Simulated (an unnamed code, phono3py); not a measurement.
# GaN (P6_3mc): solver, mesh and scattering choices in phono3py

Aim: with force constants in hand, see how mesh, solver, isotopes and boundaries change the conductivity of GaN.

Experimental results on record:
- thermal conductivity 210 W/m/K near room temperature (given in “Combining the AFLOW GIBBS and Elastic Libraries to efficiently and robustly screen thermo-mechanical properties of solids”, 2017, arXiv:1611.05714)

Program: the unnamed code and phono3py 4.10.0. Level of theory: DFT LDA, scalar-relativistic, plane waves, PAW; PAW set soft_1, in the first sound run; inputs show where later runs differ. Results are calculated unless marked as measured.

The database entry behind the starting cell differs from later determinations by our own check (about 0.3 % short, ideal inner coordinate), so it need not match the best structure at ambient conditions.

## Step 1: The starting structure

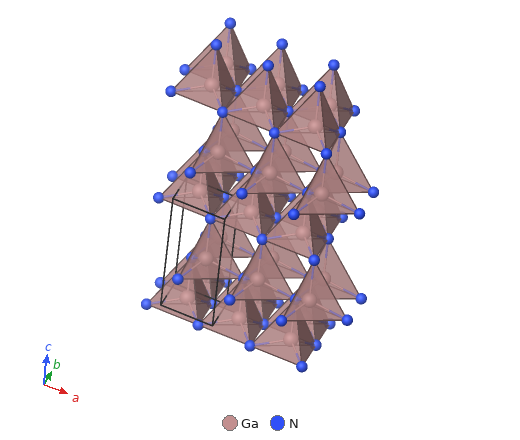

The starting structure, seen from a free direction (gallium pink, nitrogen blue). 3×2×2 cells are drawn. Some periodic images of atoms are drawn too.

As a file:

```cif
data_structure
_symmetry_space_group_name_H-M 'P6_3mc'
_symmetry_Int_Tables_number 186
_cell_length_a 3.1516
_cell_length_b 3.1516
_cell_length_c 5.1383
_cell_angle_alpha 90.000
_cell_angle_beta 90.000
_cell_angle_gamma 120.000
_cell_volume 44.20
loop_
_atom_site_label
_atom_site_type_symbol
_atom_site_symmetry_multiplicity
_atom_site_Wyckoff_symbol
_atom_site_fract_x
_atom_site_fract_y
_atom_site_fract_z
_atom_site_occupancy
Ga1 Ga 2 b 0.33333 0.66667 0.99930 1
N1 N 2 b 0.33333 0.66667 0.37570 1
```

## Step 2: Where the constants come from

The input, input.yaml:

```yaml
crystal:
  lattice:
    - [3.15164975, 0.0, 0.0]
    - [-1.575824875, 2.7294087473, 0.0]
    - [0.0, 0.0, 5.1383029334]
  atoms:
    - { symbol: Ga, position: [0.3333333333, 0.6666666667, -0.0006990692] }
    - { symbol: Ga, position: [0.6666666667, 0.3333333333, 0.4993009308] }
    - { symbol: "N", position: [0.3333333333, 0.6666666667, 0.3756990692] }
    - { symbol: "N", position: [0.6666666667, 0.3333333333, 0.8756990692] }
kpoints:
  mp_grid: { grid: [9, 9, 6] }
hamiltonian:
  xc: lda
  pseudopotentials: { kind: paw, paw: { folder: soft_1 }, xc_functional: pbe }
scf:
  occupations: { method: fixed }
  lower_state_search: "off"
output:
  eigenvalues: true
phonons:
  method: fd
  dielectric: true
  supercell: [3, 3, 2]
  temperatures: { t_max: 1000, t_step: 50 }
  qpath:
    path:
      - [[0.0, 0.0, 0.0], [0.5, 0.0, 0.0], [0.33333333, 0.33333333, 0.0], [0.0, 0.0, 0.0], [0.0, 0.0, 0.5], [0.5, 0.0, 0.5], [0.33333333, 0.33333333, 0.5], [0.0, 0.0, 0.5]]
      - [[0.5, 0.0, 0.5], [0.5, 0.0, 0.0]]
      - [[0.33333333, 0.33333333, 0.0], [0.33333333, 0.33333333, 0.5]]
    npoints: 10
  third_order: { supercell: [3, 3, 2], pair_cutoff: 3.354 }
  lattice_thermal_conductivity:
    qmesh: [19, 19, 9]
    temperatures: [100.0, 150.0, 200.0, 300.0, 400.0, 500.0, 600.0, 800.0]
    isotope_mass_variance:
      - { species: Ga, variance: 0.0001971 }
      - { species: "N", variance: 1.838e-05 }
```

Run with:

```sh
$ dft run input.yaml --threads 18 --pin off --max-ram 92160MiB --backend cuda --events-out ev --progress --plain --runs-dir out --max-vram 78GiB
```

Wall time 11 min (1 × NVIDIA GB200 with 18 threads of Arm Neoverse V2, shared host); peak memory 3.8 GiB.

Numbers from this step:

* highest frequency: 734.8 cm⁻¹
* κ at 300 K (relaxation time): 257.6 W/m/K
* κ at 300 K (full solution): 274 W/m/K
* dipole term: run
* third-order blocks: 616

## Step 3: Relaxation-time solution

The base run: each mode relaxes on its own with natural isotopes, and rates are split into normal and umklapp parts.

This step: DFT LDA, scalar-relativistic, plane waves, PAW; PAW set soft_1; phono3py on the unnamed code's force constants (phono3py 4.10.0).

The input, phono3py.yaml:

```yaml
phono3py:
  version: "4.10.0"
  frequency_unit_conversion_factor: 15.633302
  symmetry_tolerance: 1.00000e-05

physical_unit:
  atomic_mass: "AMU"
  length: "angstrom"

space_group:
  type: "P6_3mc"
  number: 186
  Hall_symbol: "P 6c -2c"

primitive_matrix:
- [  1.000000000000000,  0.000000000000000,  0.000000000000000 ]
- [  0.000000000000000,  1.000000000000000,  0.000000000000000 ]
- [  0.000000000000000,  0.000000000000000,  1.000000000000000 ]

supercell_matrix:
- [   3,   0,   0 ]
- [   0,   3,   0 ]
- [   0,   0,   2 ]

# [primitive_cell block left out]
unit_cell:
  lattice:
  - [     3.151649749982174,     0.000000000000000,     0.000000000000000 ] # a
  - [    -1.575824874991087,     2.729408747315437,     0.000000000000000 ] # b
  - [     0.000000000000000,     0.000000000000000,     5.138302933400000 ] # c
  points:
  - symbol: Ga # 1
    coordinates: [  0.333333333333333,  0.666666666666667, -0.000699069200000 ]
    mass: 69.723000
    reduced_to: 1
  - symbol: Ga # 2
    coordinates: [  0.666666666666667,  0.333333333333333,  0.499300930800000 ]
    mass: 69.723000
    reduced_to: 2
  - symbol: N # 3
    coordinates: [  0.333333333333333,  0.666666666666667,  0.375699069200000 ]
    mass: 14.007000
    reduced_to: 3
  - symbol: N # 4
    coordinates: [  0.666666666666667,  0.333333333333333,  0.875699069200000 ]
    mass: 14.007000
    reduced_to: 4

# [supercell block left out]
phonon_supercell_matrix:
- [   3,   0,   0 ]
- [   0,   3,   0 ]
- [   0,   0,   2 ]

# [phonon_primitive_cell block left out]
# [phonon_supercell block left out]
nac:
  born_effective_charge:
  - # 1 (Ga)
    - [  2.585481926279398,  0.000000000000000,  0.000000000000000 ]
    - [  0.000000000000000,  2.585481926279397,  0.000000000000000 ]
    - [  0.000000000000000,  0.000000000000000,  2.721583291749863 ]
  - # 2 (Ga)
    - [  2.585481926279398,  0.000000000000000,  0.000000000000000 ]
    - [  0.000000000000000,  2.585481926279397,  0.000000000000000 ]
    - [  0.000000000000000,  0.000000000000000,  2.721583291749863 ]
  - # 3 (N)
    - [ -2.585481926279397,  0.000000000000000,  0.000000000000000 ]
    - [  0.000000000000000, -2.585481926279398,  0.000000000000000 ]
    - [  0.000000000000000,  0.000000000000000, -2.721583291749863 ]
  - # 4 (N)
    - [ -2.585481926279398,  0.000000000000000,  0.000000000000000 ]
    - [  0.000000000000000, -2.585481926279397,  0.000000000000000 ]
    - [  0.000000000000000,  0.000000000000000, -2.721583291749863 ]
  dielectric_constant:
    - [  5.618895422893223,  0.000000000000000,  0.000000000000000 ]
    - [  0.000000000000000,  5.618895422893223,  0.000000000000000 ]
    - [  0.000000000000000,  0.000000000000000,  5.791620692379660 ]
  unit_conversion_factor: 14.399645
```

Run with:

```sh
$ phono3py phono3py.yaml --mesh 19 19 9 --br --isotope --nu --ts 100 150 200 300 400 500 600 800
```

Log:

```text
Rust backend (phonors) using rayon (8 threads).
Running in phono3py.load mode.
Spglib version 2.8.0
----------------------------- General settings -----------------------------
Run mode: conductivity-RTA
HDF5 data compression filter: gzip
Crystal structure was read from "phono3py.yaml".
Supercell (dim): [3 3 2]
Phonon supercell (dim-fc2): [3 3 2]
Primitive matrix:
  [1. 0. 0.]
  [0. 1. 0.]
  [0. 0. 1.]
Spacegroup: P6_3mc (186)
Use -v option to watch primitive cell, unit cell, and supercell structures.
NAC parameters were read from "phono3py.yaml".
fc3 was read from "fc3.hdf5".
fc2 was read from "fc2.hdf5".
----------------------------- Force constants ------------------------------
Max drift of fc3: -0.00000400 (xzx) -0.00000400 (xzx) -0.00000400 (xxz)
Max drift of fc2: 0.00000800 (zz) 0.00000800 (zz)
--------------------------- Calculation settings ---------------------------
Non-analytical term correction (NAC): True
NAC unit conversion factor:  14.39964
BZ integration: Tetrahedron-method
Temperature:  100.0  150.0  200.0  300.0  400.0 ... 800.0
Cutoff frequency: 0.01
Mesh sampling: [ 19 19 9 ]
Generating grid system ... [ 19 19 9 ]
fc3-r2q-transformation over three atoms: True
--------------------------- Phonon calculations ----------------------------
Use NAC by Gonze et al. (no real space sum in current implementation)
  PRB 50, 13035(R) (1994), PRB 55, 10355 (1997)
  G-cutoff distance: 1.17, Number of G-points: 313, Lambda: 0.29
Running harmonic phonon calculations...
-------------------- Lattice thermal conductivity (RTA) --------------------
Running heat capacity calculations...
Running velocity calculations...
Running isotope scattering calculations with tetrahedron method...
======================= Grid point 0 (1/200) =======================
q-point: ( 0.00  0.00  0.00)
Boundary mean free path (millimeter): 1000.000
Mass variance parameters: 1.97e-04 1.97e-04 1.84e-05 1.84e-05
Number of triplets: 200
Frequency     group velocity (x, y, z)     |gv|
  -0.003   (   0.000    0.000    0.000)    0.000
   0.003   (  -0.000    0.000    0.000)    0.000
   0.005   (   0.000    0.000   -0.000)    0.000
   4.193   (   0.000   -0.000    0.000)    0.000
   4.193   (  -0.000    0.000    0.000)    0.000
  10.071   (   0.000    0.000    0.000)    0.000
  16.140   (   0.000    0.000    0.000)    0.000
  16.799   (   0.000   -0.000   -0.000)    0.000
  16.799   (  -0.000    0.000    0.000)    0.000
  17.072   (   0.000    0.000    0.000)    0.000
  17.072   (   0.000   -0.000    0.000)    0.000
  20.927   (   0.000   -0.000   -0.000)    0.000
======================= Grid point 1 (2/200) =======================
q-point: ( 0.05  0.00  0.00)
Boundary mean free path (millimeter): 1000.000
Mass variance parameters: 1.97e-04 1.97e-04 1.84e-05 1.84e-05
Number of triplets: 500
Frequency     group velocity (x, y, z)     |gv|
   0.664   (  38.702   22.345    0.000)   44.690
   0.722   (  32.131   18.551    0.000)   37.101
   1.455   (  60.990   35.212    0.000)   70.425
   4.228   (   3.210    1.853    0.000)    3.706
[...]
[197 grid points left out]
======================= Grid point 1639 (200/200) =======================
q-point: ( 0.32  0.32  0.44)
Boundary mean free path (millimeter): 1000.000
Mass variance parameters: 1.97e-04 1.97e-04 1.84e-05 1.84e-05
Number of triplets: 860
Frequency     group velocity (x, y, z)     |gv|
[...]
9.612   (  -0.092   -0.160    5.564)    5.567
   9.638   (  -1.304   -2.259    3.189)    4.120
  17.546   (   0.057    0.099   -2.351)    2.354
  17.585   (  -1.669   -2.891   -5.877)    6.759
  19.788   (   7.918   13.714    3.775)   16.280
  19.829   (   6.364   11.023   -0.128)   12.729
  20.170   (  -6.720  -11.640    6.666)   15.003
  20.326   (  -4.538   -7.859   -7.456)   11.745
=================== End of collection of collisions ===================
----------- Thermal conductivity (W/m-k) with tetrahedron method -----------
#  T(K)        xx         yy         zz         yz         xz         xy
  100.0     908.987    908.987    944.627     -0.000      0.000     -0.000
  150.0     561.833    561.833    565.219     -0.000      0.000     -0.000
  200.0     401.116    401.116    395.994     -0.000      0.000     -0.000
  300.0     259.716    259.716    253.135     -0.000      0.000     -0.000
  400.0     197.568    197.568    191.705     -0.000      0.000     -0.000
  500.0     161.946    161.946    156.752     -0.000      0.000     -0.000
  600.0     138.311    138.311    133.649     -0.000      0.000     -0.000
  800.0     108.174    108.174    104.286     -0.000      0.000     -0.000

Thermal conductivity related properties were written into
"kappa-m19199.hdf5".
Summary of calculation was written in "phono3py.yaml".
```

It took 56 s on 8 threads of Intel Xeon at 2.70GHz, shared host; peak memory 0.1 GiB; 6.9 min of CPU time.

Numbers from this step:

```
κ at 300 K                                       : 257.5 W/m/K
κ xx, yy, zz at 300 K                            : 259.7, 259.7, 253.1 W/m/K
normal share of three-phonon scattering at 300 K : 0.572
```

W/m/K. Kappa, by row:

| T (K) | xx | yy | zz | yz | xz | xy |
| --- | --- | --- | --- | --- | --- | --- |
| 100 | 909 | 909 | 944.6 | 0 | 0 | 0 |
| 150 | 561.8 | 561.8 | 565.2 | 0 | 0 | 0 |
| 200 | 401.1 | 401.1 | 396 | 0 | 0 | 0 |
| 300 | 259.7 | 259.7 | 253.1 | 0 | 0 | 0 |
| 400 | 197.6 | 197.6 | 191.7 | 0 | 0 | 0 |
| 500 | 161.9 | 161.9 | 156.8 | 0 | 0 | 0 |
| 600 | 138.3 | 138.3 | 133.6 | 0 | 0 | 0 |
| 800 | 108.2 | 108.2 | 104.3 | 0 | 0 | 0 |

Lattice thermal conductivity against temperature:

| temperature (K) | xx (W/m/K) | zz (W/m/K) |
| --- | --- | --- |
| 100 | 909 | 945 |
| 150 | 562 | 565 |
| 200 | 401 | 396 |
| 300 | 260 | 253 |
| 400 | 198 | 192 |
| 500 | 162 | 157 |
| 600 | 138 | 134 |
| 800 | 108 | 104 |

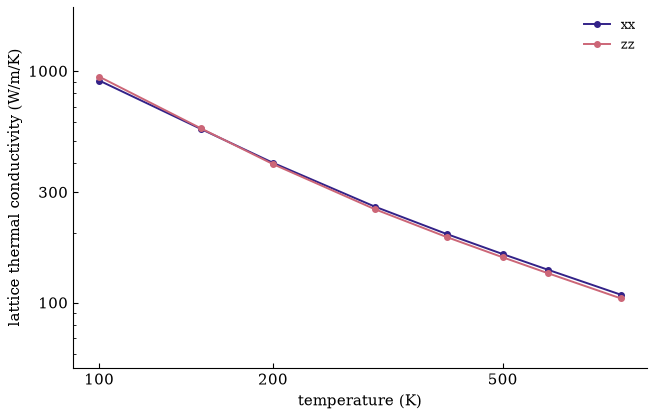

Lattice thermal conductivity against temperature.

The mean scattering rate at 300 K by frequency:

| frequency (THz) | normal (1/ps) | umklapp (1/ps) |
| --- | --- | --- |
| 0.46 | 0.00102 | 3.5e-5 |
| 1.38 | 0.00167 | 2.6e-4 |
| 2.30 | 0.00412 | 0.00124 |
| 3.21 | 0.00821 | 0.00444 |
| 4.13 | 0.0125 | 0.0115 |
| 5.05 | 0.00927 | 0.0126 |
| 5.97 | 0.00488 | 0.00377 |
| 6.89 | 0.0161 | 0.00648 |
| 7.81 | 0.0495 | 0.0324 |
| 8.73 | 0.0708 | 0.0549 |
| 9.64 | 0.0847 | 0.101 |
| 10.56 | 0.119 | 0.16 |
| 11.48 | - | - |
| 12.40 | - | - |
| 13.32 | - | - |
| 14.24 | - | - |
| 15.16 | - | - |
| 16.07 | 1.19 | 0.109 |
| 16.99 | 0.191 | 0.0906 |
| 17.91 | 0.0666 | 0.0562 |
| 18.83 | 0.0419 | 0.0603 |
| 19.75 | 0.0172 | 0.0127 |
| 20.67 | 0.0525 | 0.0266 |
| 21.59 | 0.251 | 0.0483 |

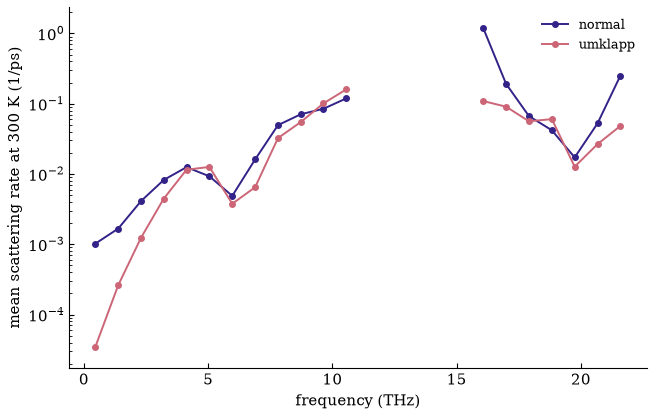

Mean scattering rate at 300 K against frequency.

The base value at 300 K is 258 W/(m K).

The lattice thermal conductivity is 260 W/m/K at 300 K (xx), going as T^-0.9 above 200 K; 253 W/m/K at 300 K (zz), going as T^-1.0 above 200 K.

## Step 4: Two programs, one set of constants

This step: DFT LDA, scalar-relativistic, plane waves, PAW; PAW set soft_1 (unnamed code).

The unnamed code's figure includes its coherence part. Comparison, by row:

| T (K) | unnamed-code RTA (W/m/K) | phono3py RTA (W/m/K) | difference (%) |
| --- | --- | --- | --- |
| 100 | 921 | 920.9 | -0.01 |
| 150 | 563 | 562.9 | -0.01 |
| 200 | 399.4 | 399.4 | 0 |
| 300 | 257.6 | 257.5 | -0.04 |
| 400 | 195.7 | 195.6 | -0.03 |
| 500 | 160.3 | 160.2 | -0.08 |
| 600 | 136.9 | 136.7 | -0.12 |
| 800 | 107.1 | 106.9 | -0.16 |

## Step 5: Without isotopes, third order supercell 3×3×2, supercell 3×3×2

Leaving out the isotope term shows how much the natural mass disorder scatters.

This step: DFT LDA, scalar-relativistic, plane waves, PAW; PAW set soft_1; phono3py on the unnamed code's force constants (phono3py 4.10.0).

phono3py.yaml is that of step 3.

Run with:

```sh
$ phono3py phono3py.yaml --mesh 19 19 9 --br --ts 100 150 200 300 400 500 600 800
```

Log:

```text
[banner, memory and clock lines left out]
Rust backend (phonors) using rayon (8 threads).
Running in phono3py.load mode.
Spglib version 2.8.0
----------------------------- General settings -----------------------------
Run mode: conductivity-RTA
HDF5 data compression filter: gzip
Crystal structure was read from "phono3py.yaml".
Supercell (dim): [3 3 2]
Phonon supercell (dim-fc2): [3 3 2]
Primitive matrix:
  [1. 0. 0.]
  [0. 1. 0.]
  [0. 0. 1.]
Spacegroup: P6_3mc (186)
Use -v option to watch primitive cell, unit cell, and supercell structures.
NAC parameters were read from "phono3py.yaml".
fc3 was read from "fc3.hdf5".
fc2 was read from "fc2.hdf5".
----------------------------- Force constants ------------------------------
Max drift of fc3: -0.00000400 (xzx) -0.00000400 (xzx) -0.00000400 (xxz)
Max drift of fc2: 0.00000800 (zz) 0.00000800 (zz)
--------------------------- Calculation settings ---------------------------
Non-analytical term correction (NAC): True
NAC unit conversion factor:  14.39964
BZ integration: Tetrahedron-method
Temperature:  100.0  150.0  200.0  300.0  400.0 ... 800.0
Cutoff frequency: 0.01
Mesh sampling: [ 19 19 9 ]
Generating grid system ... [ 19 19 9 ]
fc3-r2q-transformation over three atoms: True
--------------------------- Phonon calculations ----------------------------
  PRB 50, 13035(R) (1994), PRB 55, 10355 (1997)
  G-cutoff distance: 1.17, Number of G-points: 313, Lambda: 0.29
Running harmonic phonon calculations...
-------------------- Lattice thermal conductivity (RTA) --------------------
Running heat capacity calculations...
Running velocity calculations...
======================= Grid point 0 (1/200) =======================
q-point: ( 0.00  0.00  0.00)
Boundary mean free path (millimeter): 1000.000
Number of triplets: 200
Frequency     group velocity (x, y, z)     |gv|
  -0.003   (   0.000    0.000    0.000)    0.000
   0.003   (  -0.000    0.000    0.000)    0.000
   0.005   (   0.000    0.000   -0.000)    0.000
   4.193   (   0.000   -0.000    0.000)    0.000
   4.193   (  -0.000    0.000    0.000)    0.000
  10.071   (   0.000    0.000    0.000)    0.000
  16.140   (   0.000    0.000    0.000)    0.000
  16.799   (   0.000   -0.000   -0.000)    0.000
  16.799   (  -0.000    0.000    0.000)    0.000
  17.072   (   0.000    0.000    0.000)    0.000
  17.072   (   0.000   -0.000    0.000)    0.000
  20.927   (   0.000   -0.000   -0.000)    0.000
======================= Grid point 1 (2/200) =======================
q-point: ( 0.05  0.00  0.00)
Boundary mean free path (millimeter): 1000.000
Number of triplets: 500
Frequency     group velocity (x, y, z)     |gv|
   0.664   (  38.702   22.345    0.000)   44.690
   0.722   (  32.131   18.551    0.000)   37.101
   1.455   (  60.990   35.212    0.000)   70.425
   4.228   (   3.210    1.853    0.000)    3.706
[...]
[197 grid points left out]
======================= Grid point 1639 (200/200) =======================
q-point: ( 0.32  0.32  0.44)
Boundary mean free path (millimeter): 1000.000
Number of triplets: 860
Frequency     group velocity (x, y, z)     |gv|
[...]
9.612   (  -0.092   -0.160    5.564)    5.567
   9.638   (  -1.304   -2.259    3.189)    4.120
  17.546   (   0.057    0.099   -2.351)    2.354
  17.585   (  -1.669   -2.891   -5.877)    6.759
  19.788   (   7.918   13.714    3.775)   16.280
  19.829   (   6.364   11.023   -0.128)   12.729
  20.170   (  -6.720  -11.640    6.666)   15.003
  20.326   (  -4.538   -7.859   -7.456)   11.745
=================== End of collection of collisions ===================
----------- Thermal conductivity (W/m-k) with tetrahedron method -----------
#  T(K)        xx         yy         zz         yz         xz         xy
  100.0    1662.337   1662.337   1669.228     -0.000      0.000     -0.000
  150.0     957.271    957.271    941.133     -0.000      0.000     -0.000
  200.0     657.192    657.192    637.403     -0.000      0.000     -0.000
  300.0     400.160    400.160    384.021     -0.000      0.000     -0.000
  400.0     289.015    289.015    276.272     -0.000      0.000     -0.000
  500.0     227.044    227.044    216.614     -0.000      0.000     -0.000
  600.0     187.322    187.322    178.520     -0.000      0.000     -0.000
  800.0     139.099    139.099    132.412     -0.000      0.000     -0.000

Thermal conductivity related properties were written into
"kappa-m19199.hdf5".
Summary of calculation was written in "phono3py.yaml".
```

Wall time 54 s (8 threads); peak memory 0.1 GiB.

Numbers from this step:

```yaml
kappa_at_300_k: 394.8 W/m/K
kappa_xx_yy_zz_at_300_k: 400.2, 400.2, 384 W/m/K
```

W/m/K. Kappa, by row:

| T (K) | xx | yy | zz | yz | xz | xy |
| --- | --- | --- | --- | --- | --- | --- |
| 100 | 1662 | 1662 | 1669 | 0 | 0 | 0 |
| 150 | 957.3 | 957.3 | 941.1 | 0 | 0 | 0 |
| 200 | 657.2 | 657.2 | 637.4 | 0 | 0 | 0 |
| 300 | 400.2 | 400.2 | 384 | 0 | 0 | 0 |
| 400 | 289 | 289 | 276.3 | 0 | 0 | 0 |
| 500 | 227 | 227 | 216.6 | 0 | 0 | 0 |
| 600 | 187.3 | 187.3 | 178.5 | 0 | 0 | 0 |
| 800 | 139.1 | 139.1 | 132.4 | 0 | 0 | 0 |

κ at 300 K goes from 258 in the base run to 395 W/(m K).

(Continued in part 2 of 5.)

[Logs are printed without paths, hosts, clocks, repeated set-up lines and the standing remarks that a program may print on its own settings, such as how far it seeks lower states.]

[Hosts, paths, dates, database ids (printed as entryN), source tags and the programs' standing remarks are cut or masked in the printed files.]

[A step with changed settings may run another functional than the one named; its input shows which.]
